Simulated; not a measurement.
# Single-point calculation, with input and output: GaN

- system: GaN (P1, 12 atoms in the cell)
- method: DFT PBE, scalar-relativistic, plane waves, PAW, no spin polarisation

The structure derives from a Materials Project entry. It belongs to a series of runs on one base structure; here: the crystal above the cut slid by 0.2 of the vector 1 a1 + 0 a2 (3.187 Å). Figures and captions count atoms from 1; the log counts them from 0 in places.

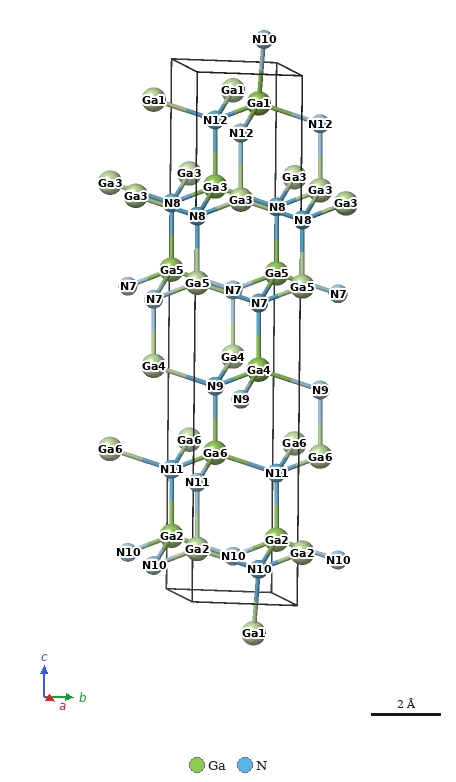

**Figure 1.** The structure (ball-and-stick view of the cell of the calculation, set on other vectors, seen slightly off an axis; neighbours outside the cell are drawn fainter; atoms are numbered from 1 in the order of the input). Near neighbours in the crystal (not all of them lie inside the picture): Ga has 4 N at 1.95 to 2.05 Å; N has 4 Ga at 1.95 to 2.05 Å.

The input
```yaml
crystal:
  lattice:
    - [2.2535006075, -2.2535006075, 0.0]
    - [2.2535006075, 0.0, -2.2535006075]
    - [9.4647025515, 8.5633023085, 9.01400243]
  atoms:
    - { symbol: Ga, position: [0.6541733333, 0.6666666667, 0.0624666667] }
    - { symbol: Ga, position: [-0.17916, 0.0, 0.8958] }
    - { symbol: Ga, position: [0.2875066667, 0.3333333333, 0.2291333333] }
    - { symbol: Ga, position: [0.5541733333, 0.6666666667, 0.5624666667] }
    - { symbol: Ga, position: [-0.07916, 0.0, 0.3958] }
    - { symbol: Ga, position: [0.1875066667, 0.3333333333, 0.7291333333] }
    - { symbol: "N", position: [0.5791733333, 0.6666666667, 0.4374666667] }
    - { symbol: "N", position: [0.94584, 1.0, 0.2708] }
    - { symbol: "N", position: [0.2125066667, 0.3333333333, 0.6041333333] }
    - { symbol: "N", position: [0.4791733333, 0.6666666667, 0.9374666667] }
    - { symbol: "N", position: [-0.15416, 0.0, 0.7708] }
    - { symbol: "N", position: [0.3125066667, 0.3333333333, 0.1041333333] }
basis:
  ecutwfc: 420
kpoints:
  mp_grid: { grid: [10, 10, 2] }
hamiltonian:
  xc: pbe
scf:
  occupations: { method: gaussian, width: 0.05 }
output:
  forces: true
  stress: true
  eigenvalues: true
  write_density: true
  write_potential: true
  elf: true
  volumetric_format: npy
```

Hardware: 2 threads of AMD EPYC (Zen 5), 64 GiB of memory available, shared host.

Launched with:
```bash
dft run input.yaml --threads 2 --pin off --max-ram 5120MiB --backend cpu --events-out ev --progress --plain --runs-dir out
```

What the program printed
```
Engine: dft, x86_64-unknown-linux-gnu
Pseudopotentials: kind: paw
Pseudopotential: Ga, paw, valence charge 13, recommended cutoff 420 eV (normal), Ga.paw
Pseudopotential: N, paw, valence charge 5, recommended cutoff 420 eV (normal), N.paw
Functional definition: PBE
  parameter kappa = 0.804
  parameter beta = 0.06672455060314922
  exchange = pbe_x(kappa = kappa, mu = beta*pi^2/3)
  correlation = pbe_c(beta = beta)
Crystal: 12 atoms, lattice volume = 137.326 Å³
Basis set: ecut = 420 eV, 2699 PW (Γ), exchange–correlation on 48×48×216 points (8 copies of the dense FFT grid, shifted against one another)
Bands: 66, of which v1, the nominal top of the filled ones, is band 54 counted from 1 (53 counted from 0)
Symmetry: 1 space group operations
Space group: P1 (ITA 1), of the structure as read, at distance tolerance 5.2e-5 Å
k-points: 104 of 200 (time reversal used)
Non-local potential: Ga, projectors of the file, l = 0: 2, l = 1: 2, l = 2: 3, l = 3: 1
Non-local potential: N, projectors of the file, l = 0: 2, l = 1: 2, l = 2: 1
PAW form: soft (Blöchl's): semilocal exchange-correlation on the pseudo side does not see the compensation charge
PAW one-centre angular grid: Ga, 590 points (default); XC on 64 Gauss nodes
PAW one-centre angular grid: N, 110 points (default); XC on 64 Gauss nodes
Initial density: superposition of atomic densities (neutral atoms: chi_scale 0, normalization atom), corrected by the library's trained network
Initial wavefunctions: pseudopotential atomic-orbital guess
Functional: x = pbe(κ = 0.804, μ = 0.2195149727645171), c = pbe(β = 0.06672455060314922)
SCF iter   1: F=—  HF=-25007.036180 eV  |F-HF|=—  |Δ(HF+E_count)|=         —  Δρ=1.11e-3  dr2=4.90e-3  ethr=1.77e-3  ⟨swp⟩=6.0  Hψ=24582  notcnv=0  defer=18
preconditioner: auto → Resta (q_TF=auto, 2.621 Å⁻¹)  ε∞=5.0  [insulator: Δε(μ)=1.480 eV  Ē_g=16.463 eV  σ=0.050 eV  W_gap=1.00  n_scr=54 (ndim 8)  ℏωp=32.9 eV  f_vac=0.001  D(μ)=0.00/eV (n_scr^D=0)  ε∞_Penn≈5.0]
SCF iter   2: F=—  HF=-25007.036603 eV  |F-HF|=—  |Δ(HF+E_count)|=   4.23e-4  Δρ=6.14e-4  dr2=2.21e-3  ethr=4.54e-6  ⟨swp⟩=2.0  Hψ=12010  notcnv=0  defer=99
SCF iter   3: F=—  HF=-25007.036661 eV  |F-HF|=—  |Δ(HF+E_count)|=   5.81e-5  Δρ=3.71e-4  dr2=2.67e-4  ethr=2.05e-6  ⟨swp⟩=2.0  Hψ=10173  notcnv=0  defer=99
SCF iter   4: F=—  HF=-25007.036511 eV  |F-HF|=—  |Δ(HF+E_count)|=   1.50e-4  Δρ=1.44e-4  dr2=4.07e-5  ethr=2.47e-7  ⟨swp⟩=2.0  Hψ=11628  notcnv=0  defer=99
SCF iter   5: F=—  HF=-25007.036449 eV  |F-HF|=—  |Δ(HF+E_count)|=   6.21e-5  Δρ=4.33e-5  dr2=2.64e-6  ethr=3.77e-8  ⟨swp⟩=2.0  Hψ=7988  notcnv=0  defer=99
SCF iter   6: F=—  HF=-25007.036449 eV  |F-HF|=—  |Δ(HF+E_count)|=   2.11e-7  Δρ=1.25e-5  dr2=1.98e-7  ethr=2.44e-9  ⟨swp⟩=3.0  Hψ=11835  notcnv=0  defer=99
SCF iter   7: F=-25007.036449 eV  HF=-25007.036449 eV  |F-HF|=1.22e-8  |Δ(HF+E_count)|=   8.03e-8  Δρ=3.50e-6  dr2=1.26e-8  ethr=9.26e-11  ⟨swp⟩=12.6  Hψ=46584  notcnv=0
SCF 1 converged in 7 iterations: F = -25007.036449 eV  dr2 = 1.26e-8
  greatest PAW one-centre occupation: 0.995 electrons in one spin orbital (limit 2), on the Ga atom at site 1 (counted from 0), in its partial waves of l = 2
```

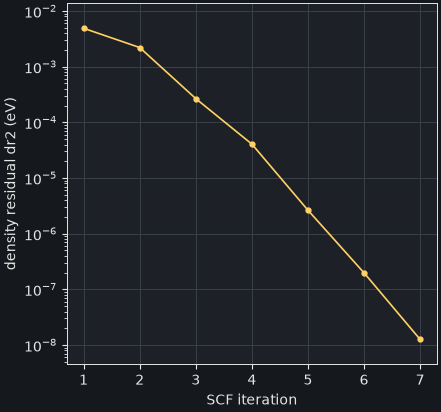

**Figure 2.** Convergence of the self-consistent field: density residual dr2 against the SCF iteration. The residual falls at every step.

```
SCF converged after 7 iterations
Free energy (F): -25007.036449 eV
Harris-Foulkes:  -25007.036449 eV  (|F-HF|=1.22e-8)
Internal energy: -25007.036449 eV  (E = F + TS)
E sigma→0 (E₀):  -25007.036449 eV
Fermi energy:    10.549693 eV
--- Per-component energies (eV) ---
  E_band       = -34.184473
  E_kinetic    = 1481.902348
  E_local      = -11684.533053  (includes V_loc(G=0)·N_el)
  E_nonlocal   = 2845.858775
  E_hartree    = 5375.234122
  E_xc         = -772.609528
  E_vxc        = -804.572633  (∫ρ·V_xc dr)
  E_paw        = -12721.499861  (= ΣΔE_a)
  E_vpaw       = -2623.311015  (= ΣTr[D̂ρ^β])
  E_aug_tail   = 0.000610  (compensation charges beyond the density's cutoff)
  E_ewald      = -9531.389862
  E_smearing   = -0.000000  (= −TS)
  E_closure    = 0.000000  (closes the sum)
  Σ components = -25007.036449   (vs F -25007.036449, Δ=0.00e0)
--- Forces (eV/Å), atoms counted from 1 ---
  atom   1  Ga    -0.85338604     0.27710655    -0.21817717
  atom   2  Ga     0.01481420    -0.05168660    -0.21716943
  atom   3  Ga     0.00876790     0.06537147     0.06506485
  atom   4  Ga     0.02906275     0.03085343     0.02997293
  atom   5  Ga     0.02728340     0.03354449     0.03105466
  atom   6  Ga     0.02155955     0.04292801     0.03344282
  atom   7  N     -0.03082954    -0.02916575    -0.02925654
  atom   8  N     -0.04384053    -0.00807516    -0.02189714
  atom   9  N     -0.02552423    -0.03537853    -0.03014844
  atom  10  N      0.99793078    -0.36702911     0.24960568
  atom  11  N      0.01331262    -0.10261331    -0.03866882
  atom  12  N     -0.15915457     0.14415306     0.14617812
  max |Σ_I F_I| component: 8.53e-6 eV/Å
--- Stress (GPa, compression-positive) ---
        1.979748       0.220716      -1.740229
        0.220717       6.024413       1.978831
       -1.740229       1.978831       5.732567
  P = ⅓ Tr σ = 4.5789 GPa (45.789 kbar)
--- Band table (eV; the first three rows and the last of 104) ---
  k-point 0: bands = ["-6.2935", "-6.0238", "-5.9501", "-5.5658", "-5.4852", "-5.3194", "-4.0039", "-3.9595", "-3.9148", "-3.8668", "-3.8655", "-3.8092", "-3.8084", "-3.7689", "-3.7612", "-3.7566", "-3.7525", "-3.7289", "-3.7108", "-3.6999", "-3.6851", "-3.6581", "-3.6488", "-3.5879", "-3.5863", "-3.5325", "-3.5324", "-3.4821", "-3.4820", "-3.4429", "-3.4358", "-3.4181", "-3.4076", "-3.0958", "-3.0110", "-2.2802", "2.6546", "4.2692", "4.3789", "7.3305", "7.4309", "8.6733", "8.6957", "8.8598", "8.8875", "8.9479", "9.0124", "9.2508", "9.3512", "9.4132", "9.4399", "9.6054", "9.6689", "9.8030", "11.2964", "12.8731", "12.9826", "14.0695", "14.0852", "14.2946", "17.8297", "18.2634", "18.3588", "18.8541", "18.9224", "19.6111"]
  k-point 1: bands = ["-6.2576", "-6.1504", "-5.7688", "-5.6967", "-5.4412", "-5.3229", "-4.0039", "-3.9595", "-3.9144", "-3.8670", "-3.8654", "-3.8095", "-3.8089", "-3.7899", "-3.7628", "-3.7579", "-3.7558", "-3.7352", "-3.7109", "-3.6992", "-3.6714", "-3.6568", "-3.5881", "-3.5863", "-3.5325", "-3.5324", "-3.5048", "-3.4821", "-3.4819", "-3.4463", "-3.4404", "-3.4337", "-3.4180", "-3.4038", "-2.6022", "-2.4819", "3.0730", "3.2097", "5.7651", "5.8688", "8.6739", "8.6924", "8.7630", "8.8013", "8.8359", "8.8581", "9.0835", "9.1362", "9.1890", "9.2275", "9.4837", "9.5529", "9.6307", "9.6617", "11.9057", "12.0525", "13.6274", "13.6926", "14.2124", "14.2852", "17.8442", "18.3071", "18.4041", "18.4581", "19.4939", "19.5619"]
  k-point 2: bands = ["-6.1980", "-5.9450", "-5.8707", "-5.5262", "-5.4457", "-5.2899", "-3.9894", "-3.9447", "-3.9015", "-3.8505", "-3.8458", "-3.7986", "-3.7920", "-3.7688", "-3.7530", "-3.7423", "-3.7295", "-3.7175", "-3.7007", "-3.6827", "-3.6703", "-3.6448", "-3.6296", "-3.5896", "-3.5843", "-3.5417", "-3.5328", "-3.4936", "-3.4824", "-3.4513", "-3.4391", "-3.4288", "-3.4083", "-3.0080", "-2.9237", "-2.2055", "2.7962", "4.3393", "4.4496", "7.1212", "7.2599", "8.0297", "8.1438", "8.4880", "8.5378", "8.6112", "8.6892", "8.7907", "8.9289", "9.0619", "9.1319", "9.3389", "9.5170", "9.7096", "12.1050", "13.2868", "13.4146", "14.5480", "14.6245", "14.8841", "17.5666", "17.8645", "18.0471", "18.4528", "18.7022", "19.1174"]
  k-point 103: bands = ["-5.4801", "-5.3820", "-5.3181", "-5.2625", "-5.1993", "-5.1085", "-3.8917", "-3.8579", "-3.8237", "-3.7799", "-3.7542", "-3.7429", "-3.7106", "-3.6886", "-3.6856", "-3.6689", "-3.6513", "-3.6189", "-3.5930", "-3.5752", "-3.5598", "-3.5423", "-3.5316", "-3.4897", "-3.4895", "-3.4847", "-3.4384", "-3.4349", "-3.3933", "-3.3816", "-2.3348", "-2.2069", "-2.1377", "-2.0235", "-1.9452", "-1.8177", "2.7483", "2.9329", "3.2131", "3.6581", "3.7598", "3.9101", "6.3822", "6.4941", "6.7018", "7.0075", "7.1253", "7.3435", "7.6995", "7.7887", "8.0747", "8.2701", "8.5158", "8.6114", "13.3551", "13.4146", "14.1985", "14.6754", "14.9640", "15.0794", "16.5121", "16.7681", "16.8693", "17.5858", "17.7734", "18.3081"]
```

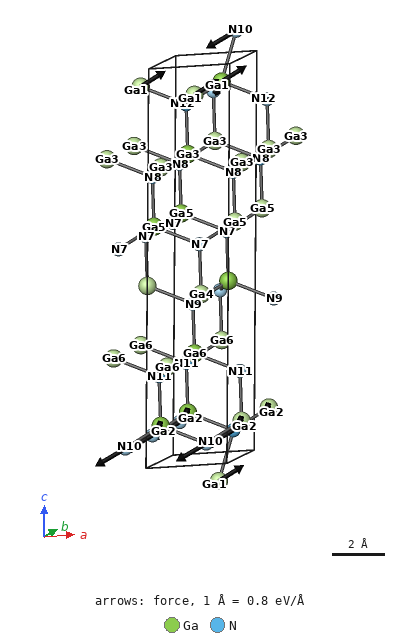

**Figure 3.** Forces on the atoms as black arrows (ball-and-stick view of the cell of the calculation, set on other vectors, seen slightly off an axis; neighbours outside the cell are drawn fainter; atoms are numbered from 1 in the order of the input); the smallest are left out. The largest act on N10 (1.09 eV/Å); Ga1 (0.92 eV/Å). The geometry is not a stationary point of this energy.

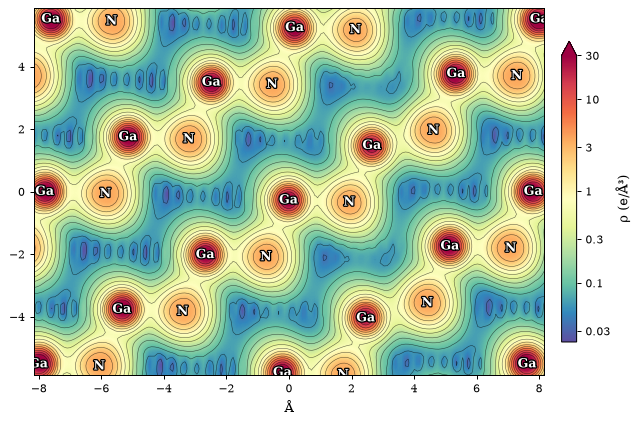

**Figure 4.** Valence charge density (pseudo) on the (11̄0) plane of the conventional cell. Ga–N (1.95 Å): the density is about 0.74 e/Å³ at the midpoint. Ga–N (2.05 Å): ρ at the midpoint is about 0.62 e/Å³. Away from the nuclei the density in this plane falls to 0.02 e/Å³ at its lowest. The fields are those of the smooth PAW valence density.

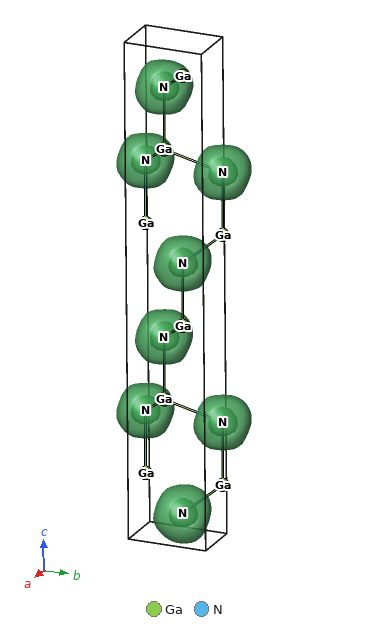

**Figure 5.** Isosurface of the electron localisation function at 0.7 (green), seen slightly off an axis. Core shells and regions of very low density are left out. Sticks mark near contacts. The outline is the cell set on symmetry axes. Along the contacts the grid gives the following. Ga–N (1.95 Å): the ELF is about 0.45 at the midpoint. Ga–N (2.05 Å): the ELF is about 0.45 at the midpoint.

Summary

| quantity | value |
| --- | --- |
| outcome | converged |
| space group (tolerance 0.01 Å) | P1 (1) |
| electrons treated | 108 |
| free energy | −25007.0364 eV |
| Fermi energy | 10.550 eV |
| gap on the k-point mesh | 1.49 eV |
| pressure | 4.58 GPa |
| largest force (length of the vector) | 1.092 eV/Å |
| wall time | 18 s (CPU time 36 s) |
| peak memory | 0.93 GiB |
